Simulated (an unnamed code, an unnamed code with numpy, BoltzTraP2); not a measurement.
# Carriers in GaP, part 2 of 3

Aim: where do the bands of GaP have their extrema, how heavy are electrons and holes, and what Seebeck coefficient follows?

unnamed code; DFT LDA, scalar-relativistic, plane waves, PAW.

So far, gap on the ground-state mesh (eV): step 2 (a first look on a coarse mesh) 0.707; step 3 (relaxing cell and atoms, k-mesh 9×9×9, smearing width 0.02 eV) 0.743. The relaxed cell has a = 3.795, c = 18.893 Å (conventional setting).

### 5. Bands over the whole zone

Transport needs the bands over the whole zone. They are solved at fixed density on 18×18×18 points, with empty bands.

input.yaml

```yaml
crystal:
  lattice:
    - [1.8976971124, 1.0956357755, 6.2977165422]
    - [-1.8976971124, 1.0956357755, 6.2977165422]
    - [0.0, -2.1912720406, 6.297716457]
  atoms:
    - { symbol: Ga, position: [0.4359566878, 0.4359566878, 0.4359566878] }
    - { symbol: Ga, position: [0.5640433122, 0.5640433122, 0.5640433122] }
    - { symbol: P, position: [0.0580516794, 0.0580516794, 0.0580516794] }
    - { symbol: P, position: [0.9419483206, 0.9419483206, 0.9419483206] }
kpoints:
  mp_grid: { grid: [9, 9, 9] }
  band_path:
    path:
      - [[0.0, 0.0, 0.0], [0.5, 0.5, 0.5], [0.81315548, 0.18684452, 0.5]]
      - [[0.5, -0.18684452, 0.18684452], [0.5, 0.0, 0.0], [0.0, 0.0, 0.0], [0.34342226, -0.34342226, 0.0]]
      - [[0.65657774, 0.0, 0.34342226], [0.5, 0.0, 0.5], [0.0, 0.0, 0.0]]
    npoints: 8
hamiltonian:
  xc: lda
scf:
  occupations: { method: gaussian, width: 0.01 }
  n_extra_bands: 10
output:
  eigenvalues: true
  boltztrap: { nscf_kmesh: [18, 18, 18] }
checkpoint:
  read: start.run
  write: ck
  compress: false
  write_wavefunctions: false
  write_every: 100000
```

Run with:

```bash
> dft run input.yaml --threads 2 --pin off --max-ram 5120MiB --backend cpu --events-out ev --progress --plain --runs-dir out
```

Numbers of over 12 decimals in the logs are rounded to 6 here.

The program printed:

```text
[...]
Crystal: 4 atoms, lattice volume = 78.565 Å³
Basis set: ecut = 420 eV, 1533 PW (Γ), FFT grids on a1−a3, a2−a3, a3
Bands: 28, of which v1, the nominal top of the filled ones, is band 18 counted from 1 (17 counted from 0)
Symmetry: 12 space group operations
[...]
k-points: 85 of 729
[...]
SCF iter   3: F=-8867.034134 eV  HF=-8867.034134 eV  |F-HF|=1.33e-10  |Δ(HF+E_count)|=  1.58e-10  Δρ=4.54e-7  dr2=1.85e-10  ethr=1.64e-12  ⟨swp⟩=1.0  Hψ=6658  notcnv=0
SCF 1 converged in 3 iterations: F = -8867.034134 eV  dr2 = 1.85e-10
[...]
NSCF: frozen V_eff on 59 k-points
[...]
SCF converged after 3 iterations
Free energy (F): -8867.034134 eV
[...]
Internal energy: -8867.034134 eV  (E = F + TS)
E sigma→0 (E₀):  -8867.034134 eV
Fermi energy:    7.918975 eV
[...]
--- Band table (eV; the first three rows and the last of 85) ---
  k-point 0: bands = [... 14 lower, 5.7096, 7.3037, 7.5477, 7.5477, 8.6944, 9.3835, 10.2605, 11.1552, ... 6 higher]
  k-point 1: bands = [... 14 lower, 5.5337, 6.3596, 7.0633, 7.1963, 9.4875, 9.7962, 10.4841, 11.4535, ... 6 higher]
  k-point 2: bands = [... 14 lower, 4.5760, 5.1539, 6.4052, 6.5338, 9.7562, 10.0695, 10.4627, 12.4424, ... 6 higher]
  k-point 84: bands = [... 14 lower, 4.9241, 5.5792, 6.4689, 7.0734, 9.5132, 10.3803, 11.3431, 11.6224, ... 6 higher]
```

Elapsed: 12 s, on 2 threads of Intel Xeon 6975P-C (Granite Rapids), shared host; peak memory 0.78 GiB.

Electronic bands along the path, in eV, zero at the Fermi level of the run; v1 is the highest filled band, c1 the lowest empty one:

```tsv
point	v4	v3	v2	v1	c1	c2	c3	c4
Γ	-2.21	-0.61	-0.37	-0.37	0.78	1.47	2.34	3.24
T	-2.10	-2.10	-0.67	-0.67	0.81	2.10	3.43	3.43
H2	-4.80	-4.72	-4.03	-1.69	1.27	1.93	4.61	5.04
jump to H0	-4.80	-4.72	-4.03	-1.69	1.27	1.93	4.61	5.04
L	-5.12	-3.35	-3.30	-2.30	1.13	2.18	3.25	4.06
Γ	-2.21	-0.61	-0.37	-0.37	0.78	1.47	2.34	3.24
S0	-5.03	-4.37	-4.27	-1.74	1.14	2.93	3.26	5.22
jump to S2	-5.03	-4.37	-4.27	-1.74	1.14	2.93	3.26	5.22
F	-4.37	-3.66	-1.69	-0.99	0.28	0.90	1.18	3.55
Γ	-2.21	-0.61	-0.37	-0.37	0.78	1.47	2.34	3.24
```

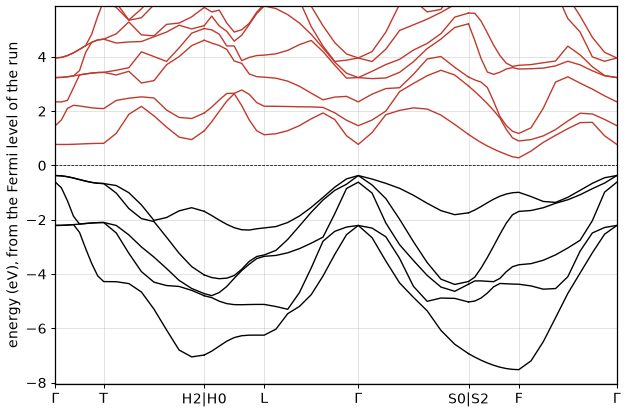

Electronic bands along the path; lines of filled and empty bands in two colours.

The path shows an indirect gap of 0.65 eV (valence top at Γ, conduction bottom at F). The least direct gap is 1.15 eV.

### 6. Search between mesh points

An extremum need not lie on a mesh point. Small steps around each candidate give slope and curvature, and a Newton step moves towards the true extremum.

input.yaml, the sections that differ from step 5:

```yaml
kpoints:
  mp_grid: { grid: [9, 9, 9] }
output:
  eigenvalues: true
  eigenstates:
    kpoints:
      - [0.055555556, 0.055555556, 0.055555556]
      - [0.071833956, 0.039277155, 0.055555556]
      - [0.064953893, 0.064953893, 0.036758877]
      - [0.109577217, 0.109577217, 0.109577216]
      - [0.073711751, 0.050690616, 0.042264296]
      - [0.060420495, 0.03739936, 0.068846815]
      - [0.105265206, 0.082244071, 0.093754638]
      - [0.02886704, 0.005845905, 0.017356473]
      - [0.100400267, 0.100400267, 0.080463379]
      - [0.024002101, 0.024002101, 0.004065214]
      - [0.039277155, 0.071833956, 0.055555556]
      - [0.046157218, 0.046157218, 0.074352234]
      - [0.001533894, 0.001533894, 0.001533895]
      - [0.03739936, 0.060420495, 0.068846815]
      - [0.050690616, 0.073711751, 0.042264296]
      - [0.005845905, 0.02886704, 0.017356473]
      - [0.082244071, 0.105265206, 0.093754638]
      - [0.010710845, 0.010710845, 0.030647732]
      - [0.08710901, 0.08710901, 0.107045897]
# crystal, hamiltonian, scf, checkpoint: as in step 5
```

The program printed:

```text
[...]
Crystal: 4 atoms, lattice volume = 78.565 Å³
Basis set: ecut = 420 eV, 1533 PW (Γ), FFT grids on a1−a3, a2−a3, a3
Bands: 28, of which v1, the nominal top of the filled ones, is band 18 counted from 1 (17 counted from 0)
Symmetry: 12 space group operations
[...]
k-points: 85 of 729
[...]
SCF iter   3: F=-8867.034134 eV  HF=-8867.034134 eV  |F-HF|=1.33e-10  |Δ(HF+E_count)|=  1.58e-10  Δρ=4.54e-7  dr2=1.85e-10  ethr=1.64e-12  ⟨swp⟩=1.0  Hψ=6658  notcnv=0
SCF 1 converged in 3 iterations: F = -8867.034134 eV  dr2 = 1.85e-10
[...]
SCF converged after 3 iterations
Free energy (F): -8867.034134 eV
[...]
Internal energy: -8867.034134 eV  (E = F + TS)
E sigma→0 (E₀):  -8867.034134 eV
Fermi energy:    7.918975 eV
[...]
--- Band table (eV; the first three rows and the last of 85) ---
  k-point 0: bands = [... 14 lower, 5.7096, 7.3037, 7.5477, 7.5477, 8.6944, 9.3835, 10.2605, 11.1552, ... 6 higher]
  k-point 1: bands = [... 14 lower, 5.5337, 6.3596, 7.0633, 7.1963, 9.4875, 9.7962, 10.4841, 11.4535, ... 6 higher]
  k-point 2: bands = [... 14 lower, 4.5760, 5.1539, 6.4052, 6.5338, 9.7562, 10.0695, 10.4627, 12.4424, ... 6 higher]
  k-point 84: bands = [... 14 lower, 4.9241, 5.5792, 6.4689, 7.0734, 9.5132, 10.3803, 11.3431, 11.6224, ... 6 higher]
```

Wall time 2.4 s (2 threads); peak memory 0.45 GiB; 4.7 s of CPU time.

### 7. Locating the extrema

input.yaml, the sections that differ from step 6:

```yaml
output:
  eigenvalues: true
  eigenstates:
    kpoints:
      - [0.080613188, 0.080613188, 0.080613188]
      - [0.086039321, 0.075187055, 0.080613188]
      - [0.083745967, 0.083745967, 0.074347628]
      - [0.098620408, 0.098620408, 0.098620408]
      - [0.086665253, 0.078991542, 0.076182768]
      - [0.082234834, 0.074561123, 0.085043608]
      - [0.097183071, 0.08950936, 0.093346215]
      - [0.071717016, 0.064043305, 0.067880161]
      - [0.095561425, 0.095561425, 0.088915796]
      - [0.07009537, 0.07009537, 0.063449741]
      - [0.075187055, 0.086039321, 0.080613188]
      - [0.077480409, 0.077480409, 0.086878748]
      - [0.062605968, 0.062605968, 0.062605968]
      - [0.074561123, 0.082234834, 0.085043608]
      - [0.078991542, 0.086665253, 0.076182768]
      - [0.064043305, 0.071717016, 0.067880161]
      - [0.08950936, 0.097183071, 0.093346215]
      - [0.065664951, 0.065664951, 0.07231058]
      - [0.091131006, 0.091131006, 0.097776635]
# crystal, kpoints, hamiltonian, scf, checkpoint: as in step 6
```

The program printed:

```text
[...]
Crystal: 4 atoms, lattice volume = 78.565 Å³
Basis set: ecut = 420 eV, 1533 PW (Γ), FFT grids on a1−a3, a2−a3, a3
Bands: 28, of which v1, the nominal top of the filled ones, is band 18 counted from 1 (17 counted from 0)
Symmetry: 12 space group operations
[...]
k-points: 85 of 729
[...]
--- Band table (eV; the first three rows and the last of 85) ---
  k-point 0: bands = [... 14 lower, 5.7096, 7.3037, 7.5477, 7.5477, 8.6944, 9.3835, 10.2605, 11.1552, ... 6 higher]
  k-point 1: bands = [... 14 lower, 5.5337, 6.3596, 7.0633, 7.1963, 9.4875, 9.7962, 10.4841, 11.4535, ... 6 higher]
  k-point 2: bands = [... 14 lower, 4.5760, 5.1539, 6.4052, 6.5338, 9.7562, 10.0695, 10.4627, 12.4424, ... 6 higher]
  k-point 84: bands = [... 14 lower, 4.9241, 5.5792, 6.4689, 7.0734, 9.5132, 10.3803, 11.3431, 11.6224, ... 6 higher]
[key lines of the parts left out:]
SCF converged after 3 iterations
Free energy (F): -8867.034134 eV
Fermi energy:    7.918975 eV
```

Wall time 2.4 s (2 threads); peak memory 0.45 GiB; 4.6 s of CPU time.

### 8. Curvature at the band edges

The curvature is taken from levels at small steps around each extremum, in 13 directions and at two step lengths.

input.yaml, the sections that differ from step 7:

```yaml
output:
  eigenvalues: true
  eigenstates:
    kpoints:
      - [0.0, -0.5, -0.5]
      - [0.002416223, -0.502416223, -0.5]
      - [0.001395007, -0.498604993, -0.502790014]
      - [0.008018502, -0.491981498, -0.491981498]
      - [0.002694946, -0.500722109, -0.501972838]
      - [0.000722109, -0.502694946, -0.498027162]
      - [0.007378465, -0.496038591, -0.494330063]
      - [-0.003961409, -0.507378465, -0.505669937]
      [... 151 more points cut here ...]
# crystal, kpoints, hamiltonian, scf, checkpoint: as in step 7
```

The program printed:

```text
[...]
Crystal: 4 atoms, lattice volume = 78.565 Å³
Basis set: ecut = 420 eV, 1533 PW (Γ), FFT grids on a1−a3, a2−a3, a3
Bands: 28, of which v1, the nominal top of the filled ones, is band 18 counted from 1 (17 counted from 0)
Symmetry: 12 space group operations
[...]
k-points: 85 of 729
[...]
SCF iter   3: F=-8867.034134 eV  HF=-8867.034134 eV  |F-HF|=1.33e-10  |Δ(HF+E_count)|=  1.58e-10  Δρ=4.54e-7  dr2=1.85e-10  ethr=1.64e-12  ⟨swp⟩=1.0  Hψ=6658  notcnv=0
SCF 1 converged in 3 iterations: F = -8867.034134 eV  dr2 = 1.85e-10
[...]
SCF converged after 3 iterations
Free energy (F): -8867.034134 eV
[...]
Internal energy: -8867.034134 eV  (E = F + TS)
E sigma→0 (E₀):  -8867.034134 eV
Fermi energy:    7.918975 eV
[...]
--- Band table (eV; the first three rows and the last of 85) ---
  k-point 0: bands = [... 14 lower, 5.7096, 7.3037, 7.5477, 7.5477, 8.6944, 9.3835, 10.2605, 11.1552, ... 6 higher]
  k-point 1: bands = [... 14 lower, 5.5337, 6.3596, 7.0633, 7.1963, 9.4875, 9.7962, 10.4841, 11.4535, ... 6 higher]
  k-point 2: bands = [... 14 lower, 4.5760, 5.1539, 6.4052, 6.5338, 9.7562, 10.0695, 10.4627, 12.4424, ... 6 higher]
  k-point 84: bands = [... 14 lower, 4.9241, 5.5792, 6.4689, 7.0734, 9.5132, 10.3803, 11.3431, 11.6224, ... 6 higher]
```

Run time: 4.7 s. Hardware: 2 threads; peak memory 0.45 GiB; 9.1 s of CPU time.

Numbers from this step:

- gap: 0.6524 eV
- least direct gap at the extrema: 1.147 eV

Principal masses from central differences at 0.008 and 0.03 1/Å; none where several bands meet, where no mass tensor could be fitted or where the gap at the point is too small for a parabola. Band extrema:

```tsv
band	point	k1	k2	k3	valleys in the zone	degeneracy	E - E_VBM (eV)	direct gap there (eV)	m1 (m_e)	m2 (m_e)	m3 (m_e)	DOS mass of one valley (m_e)	conductivity mass (m_e)	non-parabolicity (1/eV)
conduction	F	0	-0.5	-0.5	3	1	0.6524	1.27	0.168	0.357	0.406	0.29	0.267	-
conduction	Γ-T 0.16	0.0818	0.0818	0.0818	2	1	1.144	1.164	0.15	0.15	4.93	0.48	0.221	-
valence	Γ	0	0	0	1	2	0	1.147	-	-	-	-	-	-
```

Cartesian directions of the cell. Directional masses, by row:

```tsv
band	point	branch from the edge	offset from the edge (eV)	m along 100 (m_e)	m along 010 (m_e)	m along 001 (m_e)	m along 110 (m_e)	m along 101 (m_e)	m along 011 (m_e)	m along 111 (m_e)
conduction	F	1	0	0.247	0.311	0.253	0.23	0.4	0.366	0.378
conduction	Γ-T 0.16	1	0	0.15	0.15	5.07	0.15	0.29	0.29	0.221
valence	Γ	1	0	0.483	0.483	1.28	0.483	0.796	1.82	0.464
valence	Γ	2	0	0.0916	0.0916	1.28	0.0916	0.167	0.149	0.143
```

The band alignment (eV, zero at the valence-band maximum):

```tsv
	energy (eV)
conduction F	0.65
conduction Γ-T 0.16	1.14
valence Γ	0.00
valence Γ	0.00
```

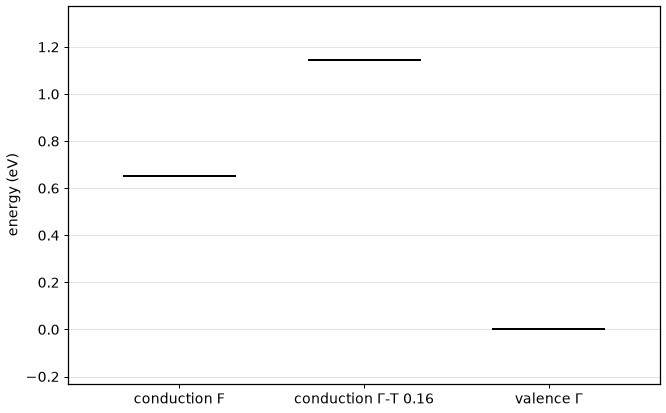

Band alignment.

The refined gap is 0.652 eV, 90 meV under the value on the ground-state mesh, which misses an extremum.

### 9. Transport from the interpolated bands

Boltzmann transport with one relaxation time: doping only moves the chemical potential, and τ drops out of the Seebeck and Hall coefficients.

This step: DFT LDA, scalar-relativistic, plane waves, PAW (unnamed code with numpy post-processing).

This step gave:

* hole density-of-states mass at 300 K: 0.895 m_e, all valleys
* electron density-of-states mass at 300 K: 0.696 m_e, all valleys; rough where light
* gap used: 0.6524 eV

Rigid bands, constant relaxation time; rows that the mesh does not resolve are left out; y agrees with x. Transport, by row, the first 40 of 48 rows:

```tsv
T (K)	doping (cm^-3, + holes)	mu - E_VBM (eV)	S x (uV/K)	S z (uV/K)	sigma/tau x (1/(Ω m s))	sigma/tau z (1/(Ω m s))	kappa_e/tau x (W/(m K s))	kappa_e/tau z (W/(m K s))	S² sigma/tau x (W/(m K² s))	S² sigma/tau z (W/(m K² s))	R_H, B along z (cm³/C)	Lorenz number (1e-8 V²/K²)	conductivity mass (m_e)	minority/majority carriers	mean S with tau ~ 1/DOS (uV/K)
300	-1.00e21	0.9857	-35.7	-36.9	5.50e19	8.70e19	3.96e14	6.20e14	7.01e10	1.18e11	-0.00444	2.39	0.429	5.90e-19	-17.4
300	-3.00e20	0.8259	-67.9	-74.2	1.90e19	2.78e19	1.32e14	1.92e14	8.78e10	1.53e11	-0.0175	2.3	0.385	9.50e-16	-36.8
300	-1.00e20	0.7434	-112.4	-122.3	7.09e18	9.48e18	4.75e13	6.51e13	8.96e10	1.42e11	-0.0559	2.26	0.357	6.90e-14	-61.4
300	-3.00e19	0.6858	-181.3	-193.1	2.33e18	2.91e18	1.48e13	1.96e13	7.67e10	1.09e11	-0.192	2.16	0.335	2.10e-12	-119.2
300	-1.00e19	0.6479	-261.8	-273.9	8.10e17	9.85e17	4.97e12	6.48e12	5.56e10	7.39e10	-0.581	2.1	0.324	2.80e-11	-196
300	-3.00e18	0.6132	-359.9	-372	2.48e17	2.97e17	1.49e12	1.94e12	3.20e10	4.11e10	-1.94	2.07	0.32	3.50e-10	-292.6
300	-1.00e18	0.5837	-452.8	-465	8.29e16	9.93e16	4.97e11	6.45e11	1.70e10	2.15e10	-5.84	2.06	0.319	3.30e-9	-385.2
300	-1.00e17	0.5237	-650.5	-662.6	8.31e15	9.94e15	4.97e10	6.45e10	3.52e9	4.36e9	-58.4	2.06	0.318	3.40e-7	-582.6
300	1.00e17	0.1385	698.4	689.9	9.76e15	1.97e15	5.72e10	1.14e10	4.76e9	9.38e8	81.9	1.95	0.393	3.40e-7	633.7
300	1.00e18	0.0786	500.4	491.9	9.77e16	1.97e16	5.72e11	1.14e11	2.45e10	4.77e9	8.16	1.95	0.393	3.30e-9	436.1
300	3.00e18	0.0495	406.6	398.2	2.93e17	5.90e16	1.72e12	3.43e11	4.85e10	9.36e9	2.7	1.95	0.393	3.60e-10	343.2
300	1.00e19	0.0158	305.7	297.5	9.80e17	1.96e17	5.73e12	1.14e12	9.16e10	1.73e10	0.79	1.95	0.392	2.90e-11	245.3
300	3.00e19	-0.0194	217.8	210.3	2.96e18	5.82e17	1.73e13	3.46e12	1.40e11	2.58e10	0.247	1.95	0.39	2.50e-12	165.1
300	1.00e20	-0.0722	129.5	126.3	9.99e18	1.88e18	5.96e13	1.20e13	1.68e11	3.00e10	0.0649	2	0.387	9.80e-14	92.1
300	3.00e20	-0.1533	66	75.3	2.84e19	5.34e18	1.88e14	4.04e13	1.24e11	3.03e10	0.0186	2.24	0.408	1.40e-15	34.4
300	1.00e21	-0.3034	34.5	60.2	7.36e19	2.12e19	5.25e14	1.55e14	8.75e10	7.67e10	0.00548	2.39	0.502	1.30e-18	14.4
600	-1.00e21	0.9763	-72.5	-71.8	5.45e19	8.53e19	7.80e14	1.15e15	2.87e11	4.40e11	-0.00443	2.32	0.435	4.40e-10	-34.7
600	-3.00e20	0.8079	-125.6	-133.1	1.84e19	2.73e19	2.40e14	3.50e14	2.90e11	4.84e11	-0.0171	2.16	0.395	3.80e-8	-75
600	-1.00e20	0.7111	-193.4	-204.8	6.62e18	9.30e18	8.31e13	1.18e14	2.47e11	3.90e11	-0.0543	2.1	0.375	7.40e-7	-128.6
600	-3.00e19	0.632	-282.8	-296.1	2.08e18	2.82e18	2.56e13	3.59e13	1.66e11	2.47e11	-0.186	2.08	0.364	1.10e-5	-210.9
600	-1.00e19	0.57	-372.3	-386.4	7.03e17	9.45e17	8.74e12	1.20e13	9.75e10	1.41e11	-0.561	2.09	0.36	1.10e-4	-298.3
600	-3.00e18	0.5059	-471.6	-488	2.13e17	2.84e17	3.12e12	3.72e12	4.73e10	6.77e10	-1.86	2.34	0.358	0.0013	-398.1
600	-1.00e18	0.449	-543.7	-578	7.28e16	9.61e16	2.46e12	1.55e12	2.15e10	3.21e10	-5.26	4.46	0.354	0.012	-481.6
600	-1.00e17	0.3567	-171.7	-615	1.88e16	1.75e16	6.35e12	2.05e12	5.54e8	6.61e9	-1.68	44.6	-	0.41	-344.8
600	1.00e17	0.311	379.9	-299.2	2.12e16	9.92e15	5.67e12	3.34e12	3.06e9	8.88e8	18.3	46.7	-	0.41	141.8
600	1.00e18	0.2188	576.1	515.8	9.71e16	2.04e16	2.21e12	1.85e12	3.22e10	5.41e9	6.42	4.88	0.399	0.012	506.7
600	3.00e18	0.162	494.3	498.4	2.86e17	5.74e16	3.43e12	1.37e12	6.98e10	1.43e10	2.2	2.18	0.404	0.0013	435.1
600	1.00e19	0.0983	392.7	405.3	9.50e17	1.90e17	1.02e13	2.91e12	1.47e11	3.12e10	0.658	1.86	0.405	1.20e-4	335.5
600	3.00e19	0.0371	300	315	2.84e18	5.68e17	3.05e13	8.38e12	2.56e11	5.63e10	0.215	1.85	0.406	1.20e-5	244.7
600	1.00e20	-0.0398	202.4	222.9	9.34e18	1.88e18	1.03e14	2.88e13	3.82e11	9.34e10	0.0614	1.91	0.411	8.00e-7	151
600	3.00e20	-0.1342	124.3	158	2.64e19	5.68e18	3.17e14	9.24e13	4.07e11	1.42e11	0.019	2.07	0.434	4.30e-8	75.7
600	1.00e21	-0.2931	67.2	109.6	7.16e19	2.23e19	9.58e14	3.29e14	3.24e11	2.68e11	0.00571	2.26	0.511	5.90e-10	33.4
900	-1.00e21	0.959	-109.8	-103.8	5.41e19	8.26e19	1.18e15	1.59e15	6.52e11	8.91e11	-0.00446	2.3	0.443	6.10e-7	-53.1
900	-3.00e20	0.7775	-174.4	-178.2	1.77e19	2.65e19	3.53e14	4.84e14	5.39e11	8.41e11	-0.0166	2.14	0.409	2.10e-5	-110.7
900	-1.00e20	0.6612	-251.7	-259.7	6.21e18	9.02e18	1.22e14	1.64e14	3.94e11	6.08e11	-0.052	2.12	0.394	2.80e-4	-180.2
900	-3.00e19	0.5559	-342.1	-356.3	1.92e18	2.74e18	4.84e13	5.25e13	2.25e11	3.48e11	-0.173	2.52	0.386	0.0037	-269.4
900	-1.00e19	0.4694	-387.8	-438.9	6.92e17	9.49e17	4.80e13	2.61e13	1.04e11	1.83e11	-0.441	5.82	-	0.032	-336.3
900	-3.00e18	0.3926	-239.5	-472.2	3.30e17	3.74e17	8.06e13	2.99e13	1.89e10	8.34e10	-0.396	20.5	-	0.23	-293.4
900	-1.00e18	0.356	-37.4	-431.5	2.84e17	2.52e17	9.19e13	3.90e13	3.97e8	4.68e10	0.189	30.2	-	0.59	-171.4
900	-1.00e17	0.3376	80.4	-381.8	2.84e17	2.12e17	9.16e13	4.47e13	1.84e9	3.10e10	0.558	32.4	-	0.95	-80.5
```

Mean of the diagonal. The Seebeck coefficient by p-type doping:

```tsv
p-type doping (cm^-3)	300 K (μV/K)	600 K (μV/K)	900 K (μV/K)
1.0e17	696	154	-51.5
1.0e18	498	556	46.3
3.0e18	404	496	217
1.0e19	303	397	386
3.0e19	215	305	358
1.0e20	128	209	268
3.0e20	69.1	136	187
1.0e21	43.1	81.3	115
```

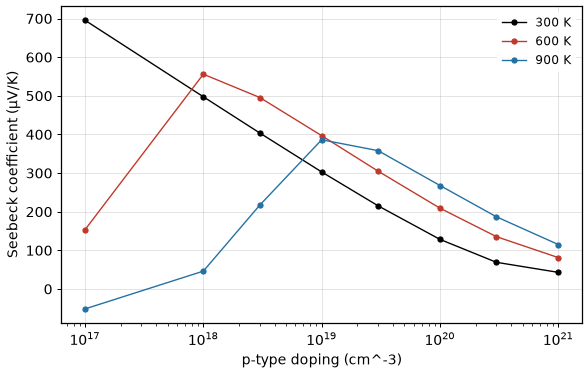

Seebeck coefficient, plotted against p-type doping.

Table of density of states by energy, zero at the valence-band maximum; read off at these points:

```tsv
energy (eV)	density of states (states/eV/cell)
-1.4	2.77
-1.2	2.47
-1.0	1.87
-0.8	1.13
-0.6	0.753
-0.4	0.626
-0.2	0.299
0.0	0.011
0.2	0
0.4	0
0.6	0
0.8	0.212
1.0	0.458
1.2	0.771
1.4	1.32
1.6	1.60
1.8	1.73
2.0	2.13
```

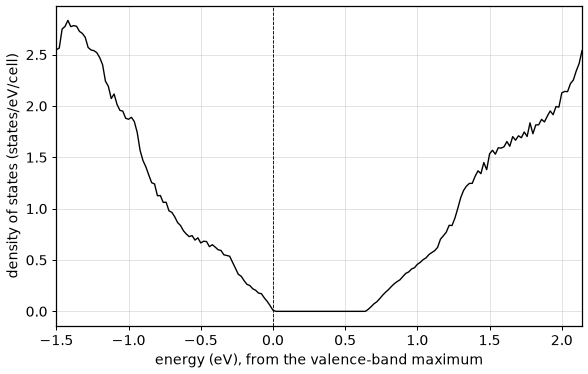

Density of states, plotted against energy.

The hot, lightly doped rows show conduction by both carriers. Its onset is set by the gap, which a semilocal level does not get right.

Settings: bands on 18×18×18 points, 3240 star functions (5 a point), sums on 120×120×120; no shift of the gap.

The thermal density-of-states mass of electrons, 0.70 mₑ, differs from 0.60 mₑ from the curvature and the valley count: higher valleys or non-parabolic bands add states within kT.

(Continued in part 3 of 3.)

[Launcher and loader lines and one remark on files are left out of these logs.]

[Logs are printed without paths, hosts, clocks, repeated set-up lines and the standing remarks that a program may print on its own settings, such as how far it seeks lower states.]

[Hosts, paths, dates, database ids (printed as entryN), source tags and the programs' standing remarks are cut or masked in the printed files.]
